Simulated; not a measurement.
Run report: InP, single-point calculation

The run: single-point calculation of InP (P6₃mc, 4 atoms in the cell). Method and program: DFT, PBEsol, plane waves, PAW, no spin polarisation.

The structure derives from a Materials Project entry. Some settings of this run were made unusual or wrong on purpose. Figures and captions count atoms from 1; the log counts them from 0 in places.

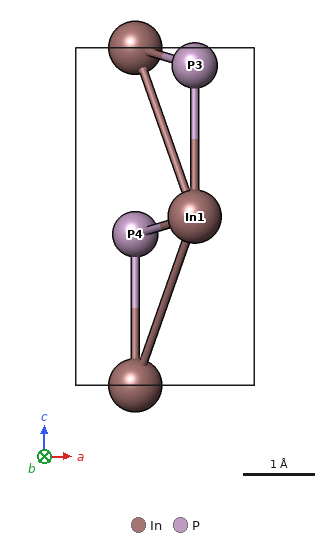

*The structure (ball-and-stick view of the cell of the calculation, along the b axis; atoms are numbered from 1 in the order of the input).*

## Outcome

- outcome: converged
- space group (tolerance 0.01 Å): P6₃mc (186)
- electrons treated: 36
- free energy: −12469.8928 eV
- Fermi energy: 29.794 eV
- gap on the k-point mesh: none (metallic)
- pressure: 703.49 GPa
- largest force (length of the vector): 10.585 eV/Å
- hardware: 1 thread of AMD EPYC (Zen 3), 189 GiB of memory available, shared host
- wall time: 17 s
- peak memory: 0.37 GiB

## Diagnosis

This input holds a deliberate fault: a lattice far too small (`crystal.lattice`). The atoms are squeezed together and the pressure is enormous. The program still converged, but the numbers can't be taken as results for the intended system.

## Input file
```yaml
crystal:
  lattice:
    - [2.91767746, 0.0, 0.0]
    - [-1.45883873, 2.5267828, 0.0]
    - [0.0, 0.0, 4.78799305]
  atoms:
    - { symbol: In, position: [0.6666666667, 0.3333333333, 0.50019625] }
    - { symbol: In, position: [0.3333333333, 0.6666666667, 0.00019625] }
    - { symbol: P, position: [0.6666666667, 0.3333333333, 0.9479042713] }
    - { symbol: P, position: [0.3333333333, 0.6666666667, 0.4479042713] }
basis:
  ecutwfc: 420
kpoints:
  mp_grid: { grid: [12, 12, 6] }
hamiltonian:
  xc: pbesol
scf:
  occupations: { method: gaussian, width: 0.05 }
  max_iter: 50
output:
  forces: true
  eigenvalues: true
  stress: true
```

Run as:
```bash
dft run input.yaml --threads 1 --pin off --max-ram 2560MiB --backend cpu --events-out ev --progress --plain --runs-dir out
```

## What the program printed
```
Engine: dft, x86_64-unknown-linux-gnu
Pseudopotentials: kind: paw
Pseudopotential: In, paw, valence charge 13, recommended cutoff 420 eV (normal), In.paw
Pseudopotential: P, paw, valence charge 5, recommended cutoff 420 eV (normal), P.paw
Functional definition: PBEsol
  exchange = pbesol_x
  correlation = pbesol_c
Crystal: 4 atoms, lattice volume = 35.299 Å³
Basis set: ecut = 420 eV, 701 PW (Γ), exchange–correlation on 40×40×72 points (8 copies of the dense FFT grid, shifted against one another)
Bands: 22, of which v1, the nominal top of the filled ones, is band 18 counted from 1 (17 counted from 0)
Symmetry: 12 space group operations
Space group: P63mc (ITA 186), of the structure as read, at distance tolerance 3.3e-5 Å
k-points: 76 of 864 (time reversal used)
Non-local potential: In, projectors of the file, l = 0: 2, l = 1: 2, l = 2: 2, l = 3: 2
Non-local potential: P, projectors of the file, l = 0: 2, l = 1: 2, l = 2: 2
PAW form: soft (Blöchl's): semilocal exchange-correlation on the pseudo side does not see the compensation charge
PAW frozen core: In, regenerated for the run's functional, and the local potential with it (the file was generated under x = pbe(κ = 0.804, μ = 0.2195149727645171), c = pbe(β = 0.06672455060314922))
PAW frozen core: P, regenerated for the run's functional, and the local potential with it (the file was generated under x = pbe(κ = 0.804, μ = 0.2195149727645171), c = pbe(β = 0.06672455060314922))
PAW one-centre angular grid: In, 590 points (default); XC on 64 Gauss nodes
PAW one-centre angular grid: P, 110 points (default); XC on 64 Gauss nodes
Initial density: superposition of atomic densities (neutral atoms: chi_scale 0, normalization atom), corrected by the library's trained network
Initial wavefunctions: pseudopotential atomic-orbital guess
Functional: x = pbesol(κ = 0.804, μ = 0.12345679012345678), c = pbesol(β = 0.046)
SCF iter   1: F=—  HF=-12469.989073 eV  |F-HF|=—  |Δ(HF+E_count)|=         —  Δρ=3.12e-2  dr2=1.82e-1  ethr=1.77e-3  ⟨swp⟩=12.4  Hψ=14030  notcnv=0
preconditioner: auto → Kerker (q_TF=auto, 2.737 Å⁻¹)  [metal: Δε(μ)=0.014 eV  Ē_g=19.072 eV  σ=0.050 eV  W_gap=0.15  n_scr=10 (ndim 8)  ℏωp=37.5 eV  f_vac=0.000  D(μ)=2.34/eV (n_scr^D=22)]
SCF iter   2: F=—  HF=-12469.916349 eV  |F-HF|=—  |Δ(HF+E_count)|=   7.27e-2  Δρ=1.60e-2  dr2=4.55e-2  ethr=5.06e-4  ⟨swp⟩=2.9  Hψ=3060  notcnv=0  defer=15
SCF iter   3: F=—  HF=-12469.892688 eV  |F-HF|=—  |Δ(HF+E_count)|=   2.37e-2  Δρ=2.11e-3  dr2=7.82e-4  ethr=1.26e-4  ⟨swp⟩=2.3  Hψ=3324  notcnv=0  defer=14
SCF iter   4: F=—  HF=-12469.892827 eV  |F-HF|=—  |Δ(HF+E_count)|=   1.40e-4  Δρ=3.75e-4  dr2=4.02e-5  ethr=2.17e-6  ⟨swp⟩=2.9  Hψ=2970  notcnv=0  defer=14
SCF iter   5: F=—  HF=-12469.892794 eV  |F-HF|=—  |Δ(HF+E_count)|=   3.28e-5  Δρ=8.02e-5  dr2=2.26e-6  ethr=1.12e-7  ⟨swp⟩=3.1  Hψ=3147  notcnv=0  defer=14
SCF iter   6: F=—  HF=-12469.892794 eV  |F-HF|=—  |Δ(HF+E_count)|=   2.79e-7  Δρ=2.36e-5  dr2=1.18e-7  ethr=6.27e-9  ⟨swp⟩=2.2  Hψ=3146  notcnv=0  defer=14
SCF iter   7: F=-12469.892794 eV  HF=-12469.892794 eV  |F-HF|=3.67e-10  |Δ(HF+E_count)|=   3.54e-8  Δρ=3.57e-6  dr2=3.15e-9  ethr=2.78e-10  ⟨swp⟩=11.5  Hψ=9725  notcnv=0
SCF 1 converged in 7 iterations: F = -12469.892794 eV  dr2 = 3.15e-9
  greatest PAW one-centre occupation: 1.001 electrons in one spin orbital (limit 2), on the In atom at site 1 (counted from 0), in its partial waves of l = 2
```

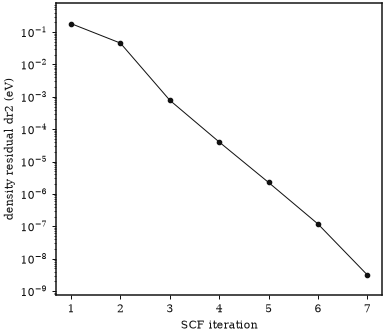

*Convergence of the self-consistent field: density residual dr2 against the SCF iteration.*

The residual falls at every step.

```
SCF converged after 7 iterations
Free energy (F): -12469.892794 eV
Harris-Foulkes:  -12469.892794 eV  (|F-HF|=3.67e-10)
Internal energy: -12469.890141 eV  (E = F + TS)
E sigma→0 (E₀):  -12469.891467 eV
Entropy (-TS):   -0.002653 eV (-0.663 meV/atom)
Fermi energy:    29.793584 eV
--- Per-component energies (eV) ---
  E_band       = 484.021955
  E_kinetic    = 773.426065
  E_local      = -1408.891432  (includes V_loc(G=0)·N_el)
  E_nonlocal   = 849.992246
  E_hartree    = 638.784849
  E_xc         = -604.754106
  E_vxc        = -390.501109  (∫ρ·V_xc dr)
  E_paw        = -9279.251171  (= ΣΔE_a)
  E_vpaw       = -617.572806  (= ΣTr[D̂ρ^β])
  E_aug_tail   = 0.000060  (compensation charges beyond the density's cutoff)
  E_ewald      = -3439.760649
  E_core_change = 0.563997  (= ΣΔE_core)
  E_smearing   = -0.002653  (= −TS)
  E_closure    = -0.000000  (closes the sum)
  Σ components = -12469.892794   (vs F -12469.892794, Δ=0.00e0)
--- Forces (eV/Å), atoms counted from 1 ---
  atom   1  In    -0.00000000    -0.00000000    10.58467773
  atom   2  In     0.00000000     0.00000000    10.58467773
  atom   3  P      0.00000000     0.00000000   -10.58467715
  atom   4  P     -0.00000000     0.00000000   -10.58467715
  max |Σ_I F_I| component: 1.16e-6 eV/Å
--- Stress (GPa, compression-positive) ---
      886.950147      -0.000000      -0.000000
        0.000000     886.950147       0.000000
        0.000000       0.000000     336.574711
  P = ⅓ Tr σ = 703.4917 GPa (7034.917 kbar)
--- Band table (eV; the first three rows and the last of 76) ---
  k-point 0: bands = ["5.6983", "5.8339", "6.4974", "6.4974", "6.5693", "6.5693", "8.4706", "8.7472", "8.7472", "9.4752", "9.4752", "14.3940", "16.0599", "27.5184", "29.0061", "29.0061", "32.2681", "32.2681", "32.4702", "33.1596", "33.5245", "33.5245"]
  k-point 1: bands = ["5.7662", "5.8620", "6.4953", "6.4953", "6.5585", "6.5585", "8.5708", "8.8038", "8.8038", "9.4336", "9.4336", "12.8744", "17.8920", "27.0915", "29.1641", "29.1641", "32.0776", "32.0776", "32.3290", "32.9382", "33.2424", "33.2424"]
  k-point 2: bands = ["5.8971", "5.9243", "6.4954", "6.4954", "6.5329", "6.5329", "8.9519", "8.9519", "8.9563", "9.3148", "9.3148", "11.1227", "20.5546", "25.6472", "29.6333", "29.6333", "31.3176", "31.3176", "32.0363", "32.2222", "33.1853", "33.1853"]
  k-point 75: bands = ["6.2935", "6.2935", "7.2395", "7.2395", "7.8227", "7.8227", "8.4818", "8.4818", "8.9771", "8.9771", "16.5442", "16.5442", "17.3468", "17.3468", "18.5399", "18.5399", "27.2866", "27.2866", "30.9559", "30.9559", "32.6815", "32.6815"]
```
